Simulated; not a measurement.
# LiC+ (quintet): from Hartree-Fock to the top rungs, aug-cc-pVTZ

Aim: climb from Hartree-Fock through coupled cluster for LiC+ (quintet) at one geometry and basis, and see what each rung misses.

Method: aug-cc-pVTZ, core rule «outside noble gas», up to 2 orbitals frozen; program: unnamed code, Gaussian basis.

The runs, in order: UHF; CCSD(T) on ROHF; CCSD(T) on UHF; BCCD(T) on ROHF; CCSDT(Q) on ROHF; CCSDT(Q) on UHF; Full CI; Full CI in the symmetry of the determinant.

22 further runs of the same task are left out: 5 for a known fault of the program, 6 that didn't finish, 11 set aside as unsound or not needed. Runs told in other sessions of the task aren't counted.

### 1 What is computed

The geometry is a PBE0/def2-TZVP stationary point (not a proven minimum) of the parent state, kept for this charge and spin.

2 atoms, charge 1, spin multiplicity 5.

Atoms are counted from 1 here; the program's logs count them from 0.

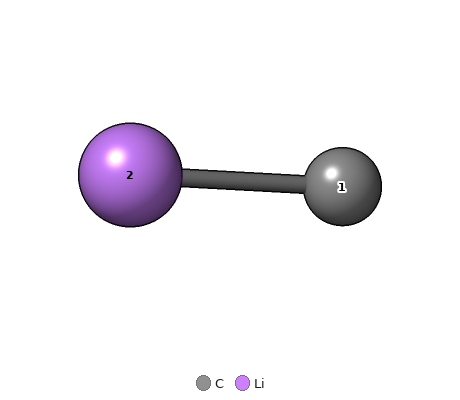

The geometry (carbon grey, lithium purple); atoms are numbered from 1 in the order of the file.

In the tables R marks a restricted open-shell determinant and U an unrestricted one; energies count from the table's Hartree-Fock row.

### 2 UHF

Input file in.yaml:

```yaml
crystal:
  periodic: [false, false, false]
  atoms:
    - {symbol: C, position_ang: [0.000000, 0.000000, 0.000000]}
    - {symbol: Li, position_ang: [0.000000, 0.000000, 2.280000]}
basis:
  gaussian: {orbitals: aug-cc-pVTZ}
total_charge: 1
magnetization: {spin_polarized: true, initial_magnetization: 4}
hamiltonian: {xc: hf}
output: {orbitals: {seedname: orbitals}}
```

On the command line:

```bash
dft run in.yaml --threads 1 --pin off --events-out ev --progress --plain --max-ram 2393MiB
```

What it wrote:

```text
Functional definition: HF
  name "HF"
  cite "Fock, Z. Phys. 61, 126 (1930) doi:10.1007/BF01340294"
  parent pbe
  exchange = exact_x
  correlation = 0
416 factors; their error is unknown
mean field evaluation 1: about -1219.7556 eV, gradient 9.0e0 eV
mean field evaluation 2: about -1220.1269 eV, gradient 1.3e0 eV
mean field evaluation 4: about -1220.1399 eV, gradient 4.9e-2 eV
mean field evaluation 8: about -1220.1348 eV, gradient 4.0e-6 eV
mean field -1220.13482246 eV, -44.8391276884 hartree, gradient 4.0e-6 eV, S^2 6.000006; 0 other end points of the search recorded, 0 dependent functions left out
reference -1220.13482246 eV, -44.8391276884 hartree; 6, 2 occupied and 86, 90 virtual orbitals, 416 factors
Total energy: -1220.13482246 eV, -44.8391276884 hartree
```

It took 0.24 s on 1 thread of Arm Neoverse V1, shared host.

From the report: ⟨S²⟩ of the determinant 6.000 (pure quintet: 6.00).

### 3 CCSD(T) on ROHF

in.yaml, as its differences from that of step 2:

```diff
@@ -8,4 +8,3 @@
 total_charge: 1
-magnetization: {spin_polarized: true, initial_magnetization: 4}
-hamiltonian: {xc: hf}
-output: {orbitals: {seedname: orbitals}}
+magnetization: {spin_polarized: false, initial_magnetization: 4}
+correlation: {method: ccsd_t, electrons: outside_noble_gas}
```

Same command.

What it wrote:

```text
Functional definition: HF
  name "HF"
  cite "Fock, Z. Phys. 61, 126 (1930) doi:10.1007/BF01340294"
  parent pbe
  exchange = exact_x
  correlation = 0
499 factors; integrals over basis functions are off by at most 8.0e-4 eV
mean field evaluation 1: about -1219.9637 eV, gradient 5.9e0 eV
mean field evaluation 2: about -1219.9651 eV, gradient 6.0e0 eV
mean field evaluation 4: about -1220.0884 eV, gradient 1.5e0 eV
mean field evaluation 8: about -1220.1340 eV, gradient 1.3e-3 eV
mean field evaluation 16: about -1220.1330 eV, gradient 2.6e-1 eV
mean field -1220.13396475 eV, -44.8390961681 hartree, gradient 2.6e-6 eV, S^2 6.000000; 0 other end points of the search recorded, 0 dependent functions left out
2 core orbitals not correlated: weight in the atoms' cores, before any rotation towards them, 1.000 or more for the frozen orbitals, at most 0.000 for the correlated occupied ones
reference -1220.13396475 eV, -44.8390961681 hartree; 4, 0 occupied and 86, 90 virtual orbitals, 499 factors
second order -0.73917105 eV of doubles, -0.00000009 eV of singles
cycle   1  -0.88334247 eV  change   -1.4e-1 eV  update   2.1e-2
cycle   2  -0.92587294 eV  change   -4.3e-2 eV  update   6.4e-3
cycle   3  -0.92550272 eV  change    3.7e-4 eV  update   1.3e-3
cycle   4  -0.92548510 eV  change    1.8e-5 eV  update   1.7e-4
cycle   5  -0.92546662 eV  change    1.8e-5 eV  update   3.9e-5
cycle   6  -0.92547414 eV  change   -7.5e-6 eV  update   6.0e-6
cycle   7  -0.92547478 eV  change   -6.4e-7 eV  update   1.7e-6
perturbative correction -0.00965207 eV, -0.0003547069 hartree
Total energy: -1221.06909160 eV, -44.8734614459 hartree
```

Run time: 1.8 s. Hardware: 1 thread of Arm Neoverse V1, shared host; peak memory 0.36 GiB.

From the report: correlation -0.9351 eV; T1 0.004; largest double amplitude 0.02.

### 4 CCSD(T) on UHF

in.yaml, as its differences from that of step 3:

```diff
@@ -8,3 +8,3 @@
 total_charge: 1
-magnetization: {spin_polarized: false, initial_magnetization: 4}
+magnetization: {spin_polarized: true, initial_magnetization: 4}
 correlation: {method: ccsd_t, electrons: outside_noble_gas}
```

The command is unchanged.

What it wrote:

```text
Functional definition: HF
  name "HF"
  cite "Fock, Z. Phys. 61, 126 (1930) doi:10.1007/BF01340294"
  parent pbe
  exchange = exact_x
  correlation = 0
499 factors; integrals over basis functions are off by at most 8.0e-4 eV
mean field evaluation 1: about -1219.7494 eV, gradient 8.9e0 eV
mean field evaluation 2: about -1219.7513 eV, gradient 9.0e0 eV
mean field evaluation 4: about -1220.1338 eV, gradient 3.1e-1 eV
mean field evaluation 8: about -1220.1348 eV, gradient 1.4e-4 eV
mean field evaluation 16: about -1220.1348 eV, gradient 1.2e-6 eV
mean field -1220.13481864 eV, -44.8391275479 hartree, gradient 1.2e-6 eV, S^2 6.000006; 0 other end points of the search recorded, 0 dependent functions left out
2 core orbitals not correlated: weight in the atoms' cores, before any rotation towards them, 1.000 or more for the frozen orbitals, at most 0.000 for the correlated occupied ones
reference -1220.13481864 eV, -44.8391275479 hartree; 4, 0 occupied and 86, 90 virtual orbitals, 499 factors
second order -0.73927938 eV of doubles, -0.00000000 eV of singles
cycle   1  -0.88346278 eV  change   -1.4e-1 eV  update   2.1e-2
cycle   2  -0.92599320 eV  change   -4.3e-2 eV  update   6.4e-3
cycle   3  -0.92562277 eV  change    3.7e-4 eV  update   1.3e-3
cycle   4  -0.92560520 eV  change    1.8e-5 eV  update   1.7e-4
cycle   5  -0.92558668 eV  change    1.9e-5 eV  update   3.9e-5
cycle   6  -0.92559423 eV  change   -7.6e-6 eV  update   6.0e-6
cycle   7  -0.92559485 eV  change   -6.3e-7 eV  update   1.7e-6
perturbative correction -0.00965338 eV, -0.0003547552 hartree
Total energy: -1221.07006687 eV, -44.8734972865 hartree
```

Run time: 1.7 s. Hardware: 1 thread of Arm Neoverse V1, shared host; peak memory 0.36 GiB.

From the report: ⟨S²⟩ of the determinant 6.000 (pure quintet: 6.00); correlation -0.9352 eV; T1 0.004; largest double amplitude 0.02.

### 5 BCCD(T) on ROHF

in.yaml, as its differences from that of step 4:

```diff
@@ -8,3 +8,3 @@
 total_charge: 1
-magnetization: {spin_polarized: true, initial_magnetization: 4}
-correlation: {method: ccsd_t, electrons: outside_noble_gas}
+magnetization: {spin_polarized: false, initial_magnetization: 4}
+correlation: {method: bccd_t, electrons: outside_noble_gas}
```

The command is unchanged.

What it wrote:

```text
Functional definition: HF
  name "HF"
  cite "Fock, Z. Phys. 61, 126 (1930) doi:10.1007/BF01340294"
  parent pbe
  exchange = exact_x
  correlation = 0
499 factors; integrals over basis functions are off by at most 8.0e-4 eV
mean field evaluation 1: about -1219.9637 eV, gradient 5.9e0 eV
mean field evaluation 2: about -1219.9651 eV, gradient 6.0e0 eV
mean field evaluation 4: about -1220.0884 eV, gradient 1.5e0 eV
mean field evaluation 8: about -1220.1340 eV, gradient 1.3e-3 eV
mean field evaluation 16: about -1220.1330 eV, gradient 2.6e-1 eV
mean field -1220.13396475 eV, -44.8390961681 hartree, gradient 2.6e-6 eV, S^2 6.000000; 0 other end points of the search recorded, 0 dependent functions left out
2 core orbitals not correlated: weight in the atoms' cores, before any rotation towards them, 1.000 or more for the frozen orbitals, at most 0.000 for the correlated occupied ones
reference -1220.13396475 eV, -44.8390961681 hartree; 4, 0 occupied and 86, 90 virtual orbitals, 499 factors
second order -0.73917105 eV of doubles, -0.00000009 eV of singles
cycle   1  -0.88393299 eV  change   -1.4e-1 eV  update   2.1e-2
cycle   2  -0.92597866 eV  change   -4.2e-2 eV  update   6.3e-3
cycle   3  -0.92520218 eV  change    7.8e-4 eV  update   1.2e-3
cycle   4  -0.92516565 eV  change    3.7e-5 eV  update   1.8e-4
cycle   5  -0.92515248 eV  change    1.3e-5 eV  update   3.2e-5
cycle   6  -0.92515958 eV  change   -7.1e-6 eV  update   6.1e-6
cycle   7  -0.92515987 eV  change   -2.9e-7 eV  update   1.6e-6
perturbative correction -0.00988790 eV, -0.0003633734 hartree
Total energy: -1221.06901252 eV, -44.8734585398 hartree
```

Wall time 2.4 s (1 thread of Arm Neoverse V1, shared host); peak memory 0.46 GiB.

From the report: correlation -0.9350 eV; largest double amplitude 0.02.

### 6 CCSDT(Q) on ROHF

in.yaml, as its differences from that of step 5:

```diff
@@ -9,2 +9,2 @@
 magnetization: {spin_polarized: false, initial_magnetization: 4}
-correlation: {method: bccd_t, electrons: outside_noble_gas}
+correlation: {method: ccsdt_q, electrons: outside_noble_gas}
```

Same command.

What it wrote:

```text
Functional definition: HF
  name "HF"
  cite "Fock, Z. Phys. 61, 126 (1930) doi:10.1007/BF01340294"
  parent pbe
  exchange = exact_x
  correlation = 0
981 factors; integrals over basis functions are off by at most 1.4e-7 eV
mean field evaluation 1: about -1219.9638 eV, gradient 5.9e0 eV
mean field evaluation 2: about -1219.9651 eV, gradient 6.0e0 eV
mean field evaluation 4: about -1220.0885 eV, gradient 1.5e0 eV
mean field evaluation 8: about -1220.1340 eV, gradient 1.3e-3 eV
mean field evaluation 16: about -1220.1330 eV, gradient 2.6e-1 eV
mean field -1220.13396803 eV, -44.8390962887 hartree, gradient 2.5e-6 eV, S^2 6.000000; 0 other end points of the search recorded, 0 dependent functions left out
2 core orbitals not correlated: weight in the atoms' cores, before any rotation towards them, 1.000 or more for the frozen orbitals, at most 0.000 for the correlated occupied ones
reference -1220.13396803 eV, -44.8390962887 hartree; 4, 0 occupied and 86, 90 virtual orbitals, 981 factors
second order -0.73916235 eV of doubles, -0.00000009 eV of singles
cycle   1  -0.88333261 eV  change   -1.4e-1 eV  update   2.2e-2
cycle   2  -0.93690888 eV  change   -5.4e-2 eV  update   7.7e-3
cycle   3  -0.93810698 eV  change   -1.2e-3 eV  update   1.5e-3
cycle   4  -0.93780068 eV  change    3.1e-4 eV  update   2.5e-4
cycle   5  -0.93764248 eV  change    1.6e-4 eV  update   9.0e-5
cycle   6  -0.93767312 eV  change   -3.1e-5 eV  update   1.8e-5
cycle   7  -0.93768409 eV  change   -1.1e-5 eV  update   5.7e-6
cycle   8  -0.93768335 eV  change    7.5e-7 eV  update   1.8e-6
cycle   9  -0.93768278 eV  change    5.7e-7 eV  update   5.5e-7
cycle  10  -0.93768274 eV  change    4.0e-8 eV  update   2.3e-7
perturbative correction -0.00004069 eV, -0.0000014952 hartree
Total energy: -1221.07169146 eV, -44.8735569891 hartree
```

Run time: 49 s. Hardware: 1 thread of Arm Neoverse V1, shared host; peak memory 1.2 GiB.

From the report: correlation -0.9377 eV; T1 0.004; largest double amplitude 0.02.

### 7 CCSDT(Q) on UHF

in.yaml, as its differences from that of step 6:

```diff
@@ -8,3 +8,3 @@
 total_charge: 1
-magnetization: {spin_polarized: false, initial_magnetization: 4}
+magnetization: {spin_polarized: true, initial_magnetization: 4}
 correlation: {method: ccsdt_q, electrons: outside_noble_gas}
```

Same command.

What it wrote:

```text
Functional definition: HF
  name "HF"
  cite "Fock, Z. Phys. 61, 126 (1930) doi:10.1007/BF01340294"
  parent pbe
  exchange = exact_x
  correlation = 0
981 factors; integrals over basis functions are off by at most 1.4e-7 eV
mean field evaluation 1: about -1219.7495 eV, gradient 8.9e0 eV
mean field evaluation 2: about -1219.7513 eV, gradient 9.0e0 eV
mean field evaluation 4: about -1220.1338 eV, gradient 3.1e-1 eV
mean field evaluation 8: about -1220.1348 eV, gradient 1.4e-4 eV
mean field evaluation 16: about -1220.1348 eV, gradient 1.2e-6 eV
mean field -1220.13482192 eV, -44.8391276684 hartree, gradient 1.2e-6 eV, S^2 6.000006; 0 other end points of the search recorded, 0 dependent functions left out
2 core orbitals not correlated: weight in the atoms' cores, before any rotation towards them, 1.000 or more for the frozen orbitals, at most 0.000 for the correlated occupied ones
reference -1220.13482192 eV, -44.8391276684 hartree; 4, 0 occupied and 86, 90 virtual orbitals, 981 factors
second order -0.73927068 eV of doubles, -0.00000000 eV of singles
cycle   1  -0.88345291 eV  change   -1.4e-1 eV  update   2.2e-2
cycle   2  -0.93703015 eV  change   -5.4e-2 eV  update   7.7e-3
cycle   3  -0.93822895 eV  change   -1.2e-3 eV  update   1.5e-3
cycle   4  -0.93792243 eV  change    3.1e-4 eV  update   2.5e-4
cycle   5  -0.93776412 eV  change    1.6e-4 eV  update   9.0e-5
cycle   6  -0.93779480 eV  change   -3.1e-5 eV  update   1.8e-5
cycle   7  -0.93780579 eV  change   -1.1e-5 eV  update   5.7e-6
cycle   8  -0.93780501 eV  change    7.8e-7 eV  update   1.8e-6
cycle   9  -0.93780448 eV  change    5.3e-7 eV  update   5.5e-7
cycle  10  -0.93780445 eV  change    3.6e-8 eV  update   2.3e-7
perturbative correction -0.00004285 eV, -0.0000015749 hartree
Total energy: -1221.07266922 eV, -44.8735929210 hartree
```

Run time: 48 s. Hardware: 1 thread of Arm Neoverse V1, shared host; peak memory 1.1 GiB.

From the report: ⟨S²⟩ of the determinant 6.000 (pure quintet: 6.00); correlation -0.9378 eV; T1 0.004; largest double amplitude 0.02.

### 8 Full CI

in.yaml, as its differences from that of step 7:

```diff
@@ -8,3 +8,3 @@
 total_charge: 1
-magnetization: {spin_polarized: true, initial_magnetization: 4}
-correlation: {method: ccsdt_q, electrons: outside_noble_gas}
+magnetization: {spin_polarized: false, initial_magnetization: 4}
+correlation: {method: fci, electrons: outside_noble_gas}
```

The command is unchanged.

What it wrote:

```text
Functional definition: HF
  name "HF"
  cite "Fock, Z. Phys. 61, 126 (1930) doi:10.1007/BF01340294"
  parent pbe
  exchange = exact_x
  correlation = 0
981 factors; integrals over basis functions are off by at most 1.4e-7 eV
mean field evaluation 1: about -1219.9638 eV, gradient 5.9e0 eV
mean field evaluation 2: about -1219.9651 eV, gradient 6.0e0 eV
mean field evaluation 4: about -1220.0885 eV, gradient 1.5e0 eV
mean field evaluation 8: about -1220.1340 eV, gradient 1.3e-3 eV
mean field -1220.13396803 eV, -44.8390962887 hartree, gradient 2.5e-6 eV, S^2 6.000000; 0 other end points of the search recorded, 0 dependent functions left out
mean field evaluation 16: about -1220.1338 eV, gradient 3.1e-1 eV
2 core orbitals not correlated: weight in the atoms' cores, before any rotation towards them, 1.000 or more for the frozen orbitals, at most 0.000 for the correlated occupied ones
reference -1220.13396803 eV, -44.8390962887 hartree; 4, 0 occupied and 86, 90 virtual orbitals, 981 factors
Error: with vectors over 641546 determinants and the model space of their search the run needs 3.32 GiB of the host's memory, and 2.33 GiB are given
refused for memory
```

Run time: 3 s. Hardware: 1 thread of Arm Neoverse V1, shared host; peak memory 0.47 GiB.

The run was refused for memory; it gives no energy for the table.

### 9 Full CI in the symmetry of the determinant

in.yaml, as its differences from that of step 8:

```diff
@@ -6,3 +6,3 @@
 basis:
-  gaussian: {orbitals: aug-cc-pVTZ}
+  gaussian: {orbitals: aug-cc-pVTZ, occupation: {up: {"A1": 4, "B1": 1, "B2": 1}, down: {"A1": 2}}}
 total_charge: 1
```

Launched as before.

What it wrote:

```text
Functional definition: HF
  name "HF"
  cite "Fock, Z. Phys. 61, 126 (1930) doi:10.1007/BF01340294"
  parent pbe
  exchange = exact_x
  correlation = 0
981 factors; integrals over basis functions are off by at most 1.4e-7 eV
mean field evaluation 1: about -1219.9638 eV, gradient 5.9e0 eV
mean field evaluation 2: about -1220.1316 eV, gradient 1.8e-1 eV
mean field evaluation 4: about -1220.1340 eV, gradient 7.6e-4 eV
mean field -1220.13396803 eV, -44.8390962887 hartree, gradient 2.6e-6 eV, S^2 6.000000; 0 other end points of the search recorded, 0 dependent functions left out
mean field evaluation 8: about -1219.7495 eV, gradient 8.9e0 eV
2 core orbitals not correlated: weight in the atoms' cores, before any rotation towards them, 1.000 or more for the frozen orbitals, at most 0.000 for the correlated occupied ones
reference -1220.13396803 eV, -44.8390962887 hartree; 4, 0 occupied and 86, 90 virtual orbitals, 981 factors
Error: with vectors over 641546 determinants and the model space of their search the run needs 3.32 GiB of the host's memory, and 2.33 GiB are given
refused for memory
```

Run time: 2.9 s. Hardware: 1 thread of Arm Neoverse V1, shared host; peak memory 0.47 GiB.

The run was refused for memory; it gives no energy for the table.

### 10 All levels against the top one

The yardstick is UCCSDT(Q), where the cluster series has nearly closed. Rows without a time are mean-field rows or come out of runs for another level: lower rungs of the coupled-cluster runs, or the Hartree-Fock search.

Differences are taken before rounding.

| method | energy from the lowest ROHF (kcal/mol) | from UCCSDT(Q) (kcal/mol) | time |
| --- | --- | --- | --- |
| ROHF | 0.00 | +21.65 |  |
| UHF | -0.02 | +21.63 |  |
| RMP2 | -17.05 | +4.60 |  |
| UMP2 | -17.07 | +4.58 |  |
| RCCSD | -21.34 | +0.31 |  |
| UCCSD | -21.36 | +0.28 |  |
| RCCSD(T) | -21.56 | +0.08 | 1.8 s |
| UCCSD(T) | -21.59 | +0.06 | 1.7 s |
| BCCD(T) | -21.56 | +0.08 | 2.4 s |
| RCCSDT | -21.62 | +0.02 |  |
| UCCSDT | -21.65 | 0.00 |  |
| RCCSDT(Q) | -21.62 | +0.02 | 49 s |
| UCCSDT(Q) | -21.65 | 0 | 48 s |

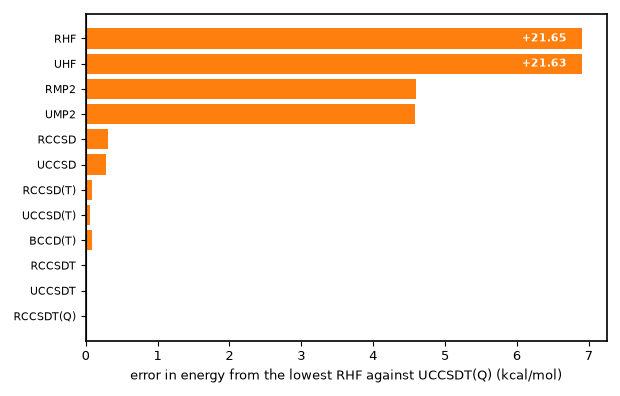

How far each level lands from UCCSDT(Q). Bars with a number in them are cut short.

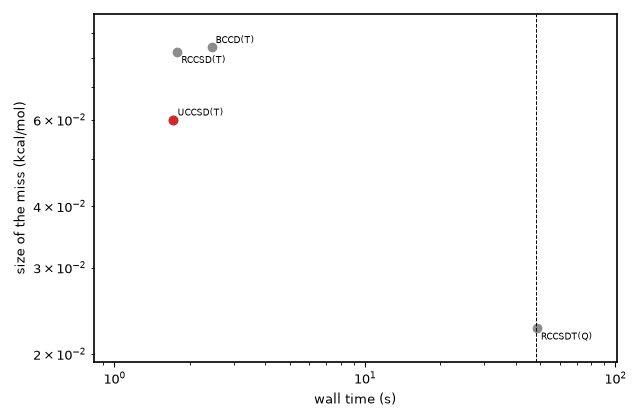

Miss against cost. Red marks the levels that no quicker level drawn beats (of those quicker than the yardstick), and the dashed line is the time of UCCSDT(Q). Times are from a shared host.

### 11 Results

| quantity | value |
| --- | --- |
| UCCSDT(Q) from the ROHF energy | -0.9387 eV |
| RMP2 from UCCSDT(Q) | +4.60 kcal/mol |
| UMP2 from UCCSDT(Q) | +4.58 kcal/mol |
| RCCSD from UCCSDT(Q) | +0.31 kcal/mol |
| RCCSD(T) from UCCSDT(Q) | +0.08 kcal/mol |
| UCCSD(T) from UCCSDT(Q) | +0.06 kcal/mol |
| RCCSDT(Q) from UCCSDT(Q) | +0.02 kcal/mol |
| levels within 1 kcal/mol (43 meV) | RCCSD, UCCSD, RCCSD(T), UCCSD(T), BCCD(T), RCCSDT, UCCSDT, RCCSDT(Q) |
| T1 diagnostic | 0.004 |

RCCSD(T) misses by +0.08 kcal/mol, 0.4 % of the correlation energy. These misses are within one basis, not against nature; the frozen cores of restricted and unrestricted runs differ, which can shift their rows.

UCCSD(T) reaches 0.06 kcal/mol from the reference in 1.7 s, where UCCSDT(Q) took 48 s.
